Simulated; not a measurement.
# Geometry relaxation of CH$_{4}$O

The run: geometry relaxation of CH$_{4}$O. Method and program: RKS PBE0-D4/def2-TZVP.

Figures and captions count atoms from 1; the log counts them from 0 in places.

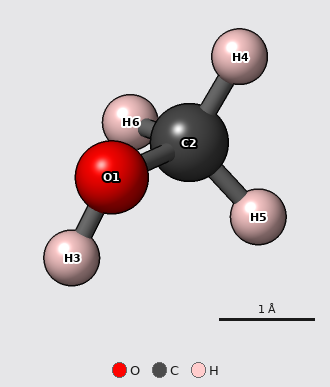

Fig. 1: The starting structure (ball-and-stick view, seen at a tilt; atoms are numbered from 1 in the order of the input). Bond lengths as drawn: C–H 1.09 Å, C–O 1.43 Å and H–O 0.96 Å.

**Results in brief**

| quantity | value |
| --- | --- |
| outcome | converged |
| total energy | −3146.6838 eV |
| mean-field energy | −3146.6502 eV |
| dispersion energy | −0.0336 eV |
| SCF solution under orbital rotations | stable |
| largest force (length of the vector) at the end | 0.003 eV/Å |
| dipole moment | 1.67 D |
| hardware | 8 threads of Intel Xeon, 31 GiB of memory available, shared host |
| wall time | 1.1 s (CPU time 5.5 s) |
| peak memory | 0.49 GiB |

**The input**
```yaml
crystal:
  periodic: [false, false, false]
  atoms:
    - {symbol: O, position_ang: [1.088450, -0.119583, 0.496154]}
    - {symbol: C, position_ang: [1.088896, 0.412913, -0.827082]}
    - {symbol: H, position_ang: [1.567645, 0.471437, 1.085941]}
    - {symbol: H, position_ang: [0.445981, -0.238573, -1.416149]}
    - {symbol: H, position_ang: [0.687016, 1.428301, -0.844331]}
    - {symbol: H, position_ang: [2.099950, 0.399222, -1.239769]}
basis:
  gaussian: {orbitals: def2-TZVP}
hamiltonian: {xc: pbe0, dispersion: d4}
relax: {f_tol: 0.005, max_steps: 200}
```

Launch command:
```bash
dft run in.yaml --threads 8 --pin off --events-out ev --progress --plain --max-ram 19148MiB
```

**Output**
```
Functional definition: PBE0
  name "PBE0"
  cite "Adamo & Barone, J. Chem. Phys. 110, 6158 (1999) doi:10.1063/1.478522"
  cite "Perdew, Burke & Ernzerhof, Phys. Rev. Lett. 77, 3865 (1996) doi:10.1103/PhysRevLett.77.3865"
  parent pbe
  parameter a = 0.25
  parameter kappa = 0.804
  parameter beta = 0.06672455060314922
  exchange = (1 - a)*pbe_x(kappa = kappa, mu = beta*pi^2/3) + a*exact_x
  correlation = pbe_c(beta = beta)
507 factors; their error is unknown
mean field evaluation 1: about -3142.3220 eV, gradient 4.8e1 eV
mean field evaluation 2: about -3139.4559 eV, gradient 6.3e1 eV
mean field evaluation 4: about -3146.6301 eV, gradient 2.2e0 eV
mean field evaluation 8: about -3146.6363 eV, gradient 2.9e-2 eV
mean field -3146.63634195 eV, -115.6367527001 hartree, gradient 2.0e-5 eV, S^2 0.000000; 0 other end points of the search recorded, 0 dependent functions left out
the calculation of the forces begins
reference -3146.63636412 eV, -115.6367535146 hartree; 9, 9 occupied and 77, 77 virtual orbitals, 507 factors
relax step   1: F+E_penalty+E_count = -3146.66986060 eV  Δ(F+E_penalty+E_count) = +0.000e0 eV  max|allowed force component| = 8.606e-1 eV/Å  Δτ_max = 0.0000 Å  (23 SCF iters, accepted)
these checks for a lower state are left out or cut short: starts, cluster_reference, orbital_swaps, neighbouring_geometries, increment
507 factors; their error is unknown
mean field evaluation 16: about -3146.6494 eV, gradient 3.5e-3 eV
mean field -3146.64677862 eV, -115.6371362405 hartree, gradient 1.3e-5 eV, S^2 0.000000; 0 other end points of the search recorded, 0 dependent functions left out
the calculation of the forces begins
reference -3146.64680087 eV, -115.6371370581 hartree; 9, 9 occupied and 77, 77 virtual orbitals, 507 factors
relax step   2: F+E_penalty+E_count = -3146.68032308 eV  Δ(F+E_penalty+E_count) = -1.046e-2 eV  max|allowed force component| = 4.348e-1 eV/Å  Δτ_max = 0.0123 Å  (28 SCF iters, accepted)
these checks for a lower state are left out or cut short: starts, cluster_reference, orbital_swaps, neighbouring_geometries, increment
507 factors; their error is unknown
mean field -3146.64964909 eV, -115.6372417284 hartree, gradient 1.4e-5 eV, S^2 0.000000; 0 other end points of the search recorded, 0 dependent functions left out
the calculation of the forces begins
reference -3146.64967147 eV, -115.6372425507 hartree; 9, 9 occupied and 77, 77 virtual orbitals, 507 factors
relax step   3: F+E_penalty+E_count = -3146.68322803 eV  Δ(F+E_penalty+E_count) = -2.905e-3 eV  max|allowed force component| = 1.146e-1 eV/Å  Δτ_max = 0.0170 Å  (27 SCF iters, accepted)
these checks for a lower state are left out or cut short: starts, cluster_reference, orbital_swaps, neighbouring_geometries, increment
507 factors; their error is unknown
mean field evaluation 32: about -3146.6500 eV, gradient 9.8e-5 eV
mean field -3146.65001199 eV, -115.6372550647 hartree, gradient 1.3e-5 eV, S^2 0.000000; 0 other end points of the search recorded, 0 dependent functions left out
the calculation of the forces begins
reference -3146.65003436 eV, -115.6372558866 hartree; 9, 9 occupied and 77, 77 virtual orbitals, 507 factors
relax step   4: F+E_penalty+E_count = -3146.68358763 eV  Δ(F+E_penalty+E_count) = -3.596e-4 eV  max|allowed force component| = 2.181e-2 eV/Å  Δτ_max = 0.0069 Å  (28 SCF iters, accepted)
these checks for a lower state are left out or cut short: starts, cluster_reference, orbital_swaps, neighbouring_geometries, increment
507 factors; their error is unknown
mean field -3146.65022060 eV, -115.6372627310 hartree, gradient 1.3e-5 eV, S^2 0.000000; 0 other end points of the search recorded, 0 dependent functions left out
the calculation of the forces begins
reference -3146.65024296 eV, -115.6372635526 hartree; 9, 9 occupied and 77, 77 virtual orbitals, 507 factors
relax step   5: F+E_penalty+E_count = -3146.68379350 eV  Δ(F+E_penalty+E_count) = -2.059e-4 eV  max|allowed force component| = 9.513e-3 eV/Å  Δτ_max = 0.0144 Å  (28 SCF iters, accepted)
these checks for a lower state are left out or cut short: starts, cluster_reference, orbital_swaps, neighbouring_geometries, increment
507 factors; their error is unknown
mean field -3146.65022617 eV, -115.6372629355 hartree, gradient 1.3e-5 eV, S^2 0.000000; 0 other end points of the search recorded, 0 dependent functions left out
the calculation of the forces begins
reference -3146.65024852 eV, -115.6372637571 hartree; 9, 9 occupied and 77, 77 virtual orbitals, 507 factors
relax step   6: F+E_penalty+E_count = -3146.68379957 eV  Δ(F+E_penalty+E_count) = -6.072e-6 eV  max|allowed force component| = 2.020e-3 eV/Å  Δτ_max = 0.0022 Å  (29 SCF iters, accepted)
507 factors; their error is unknown
mean field evaluation 64: about -3146.6502 eV, gradient 2.8e-2 eV
```

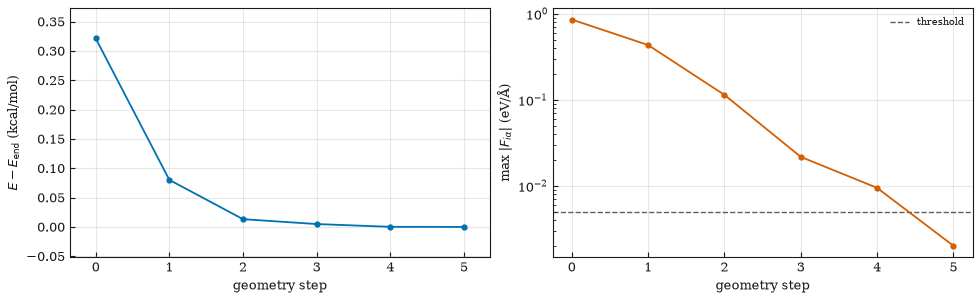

Fig. 2: Progress of the relaxation, step by step (the first geometry is step 0 here and step 1 in the log).

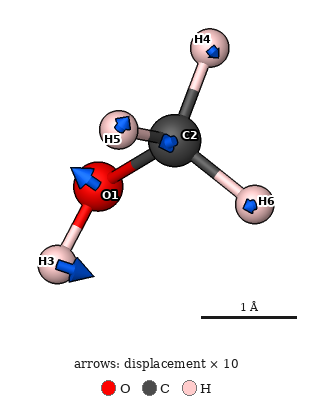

Fig. 3: The starting structure with the displacements as blue arrows, magnified 10 times (ball-and-stick view, seen at a tilt). The two geometries are laid on each other by the best rigid fit. The atom that moves furthest after the best rigid fit is H3 (0.043 Å). Largest moves by element: H 0.043 Å, O 0.037 Å, C 0.023 Å. Among the contacts that change: O1–C2 1.426 → 1.409 Å, C2–H5 1.092 → 1.097 Å. Among the angles that change: O1–C2–H6 110.3° → 112.4°. The energy falls by 0.32 kcal/mol in 5 geometry steps. Largest force component: 0.86 eV/Å at the start, 0.002 eV/Å at the end. (Atoms are counted from 1 in the order of the input.)

```
mean field -3146.65022617 eV, -115.6372629355 hartree, gradient 1.3e-5 eV, S^2 0.000000; 1 other end points of the search recorded, 0 dependent functions left out
the calculation of the forces begins
reference -3146.65024852 eV, -115.6372637571 hartree; 9, 9 occupied and 77, 77 virtual orbitals, 507 factors
Total energy: -3146.68382193 eV, -115.6384975570 hartree
Atom 0 at     1.055196    -0.106148     0.506022 Å, force     0.001467     0.002020     0.001241 eV/Å
Atom 1 at     1.085762     0.409808    -0.804728 Å, force    -0.000299    -0.000383    -0.000004 eV/Å
Atom 2 at     1.599357     0.451575     1.065489 Å, force    -0.001239    -0.001656    -0.001248 eV/Å
Atom 3 at     0.460805    -0.239580    -1.418549 Å, force     0.000172     0.000173    -0.000156 eV/Å
Atom 4 at     0.679812     1.427421    -0.863144 Å, force    -0.000023    -0.000164     0.000039 eV/Å
Atom 5 at     2.097007     0.410641    -1.230326 Å, force    -0.000078     0.000010     0.000129 eV/Å
Dipole moment:     0.183063     0.285069    -0.081522 e Å
```

**Trajectory as extended XYZ (Å, eV, eV/Å), 6 frames, from step=1 to step=6**
```
6
Properties=species:S:1:pos:R:3:forces:R:3 step=1 energy=-3146.66986
O     1.0884   -0.1196    0.4962   -0.0778   0.0973  -0.1763
C     1.0889    0.4129   -0.8271    0.1108  -0.2594   0.8606
H     1.5676    0.4714    1.0859   -0.0570  -0.0426  -0.2486
H     0.4460   -0.2386   -1.4161    0.0076   0.0221  -0.0820
H     0.6870    1.4283   -0.8443   -0.0190   0.0966  -0.1365
H     2.1000    0.3992   -1.2398    0.0355   0.0859  -0.2171
6
Properties=species:S:1:pos:R:3:forces:R:3 step=2 energy=-3146.68032
O     1.0791   -0.1205    0.5010   -0.0262   0.0923  -0.1911
C     1.0912    0.4106   -0.8152    0.0008  -0.1760   0.4348
H     1.5706    0.4683    1.0784    0.0021  -0.0058  -0.0755
H     0.4513   -0.2365   -1.4136    0.0008   0.0067  -0.0587
H     0.6880    1.4274   -0.8502   -0.0110   0.0518  -0.0435
H     2.0976    0.4044   -1.2456    0.0335   0.0310  -0.0659
6
Properties=species:S:1:pos:R:3:forces:R:3 step=3 energy=-3146.68323
O     1.0687   -0.1155    0.5005    0.0009  -0.0114   0.1146
C     1.0885    0.4067   -0.8046    0.0005   0.0280  -0.0845
H     1.5819    0.4655    1.0660   -0.0020  -0.0292   0.0061
H     0.4556   -0.2364   -1.4175    0.0108   0.0090  -0.0017
H     0.6864    1.4263   -0.8520   -0.0072  -0.0010  -0.0181
H     2.0968    0.4071   -1.2375   -0.0030   0.0046  -0.0163
6
Properties=species:S:1:pos:R:3:forces:R:3 step=4 energy=-3146.68359
O     1.0656   -0.1138    0.5044   -0.0071   0.0149  -0.0159
C     1.0881    0.4076   -0.8045    0.0035   0.0106  -0.0218
H     1.5862    0.4610    1.0689    0.0074  -0.0074   0.0024
H     0.4573   -0.2363   -1.4183    0.0009  -0.0083   0.0105
H     0.6845    1.4267   -0.8574   -0.0008  -0.0080   0.0102
H     2.0963    0.4084   -1.2384   -0.0038  -0.0018   0.0147
6
Properties=species:S:1:pos:R:3:forces:R:3 step=5 energy=-3146.68379
O     1.0566   -0.1069    0.5057   -0.0095  -0.0093  -0.0062
C     1.0861    0.4096   -0.8048    0.0001   0.0003   0.0006
H     1.5975    0.4526    1.0660    0.0093   0.0082   0.0065
H     0.4603   -0.2393   -1.4183    0.0006   0.0004  -0.0003
H     0.6804    1.4274   -0.8623   -0.0004   0.0001  -0.0009
H     2.0970    0.4103   -1.2314   -0.0001   0.0003   0.0005
6
Properties=species:S:1:pos:R:3:forces:R:3 step=6 energy=-3146.68380
O     1.0552   -0.1061    0.5060    0.0015   0.0020   0.0012
C     1.0858    0.4098   -0.8047   -0.0003  -0.0004   0.0000
H     1.5994    0.4516    1.0655   -0.0012  -0.0017  -0.0012
H     0.4608   -0.2396   -1.4185    0.0002   0.0002  -0.0002
H     0.6798    1.4274   -0.8631    0.0000  -0.0002   0.0000
H     2.0970    0.4106   -1.2303   -0.0001   0.0000   0.0001
```

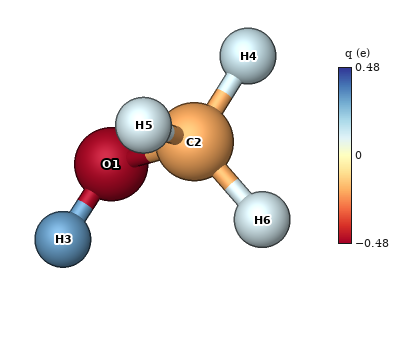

Fig. 4: Mulliken charges, as the colour of each atom (ball-and-stick view, seen at a tilt; atoms are numbered from 1 in the order of the input; Mulliken charges depend strongly on the basis). By element: O −0.46, C −0.19 and H +0.11 to +0.31 e.
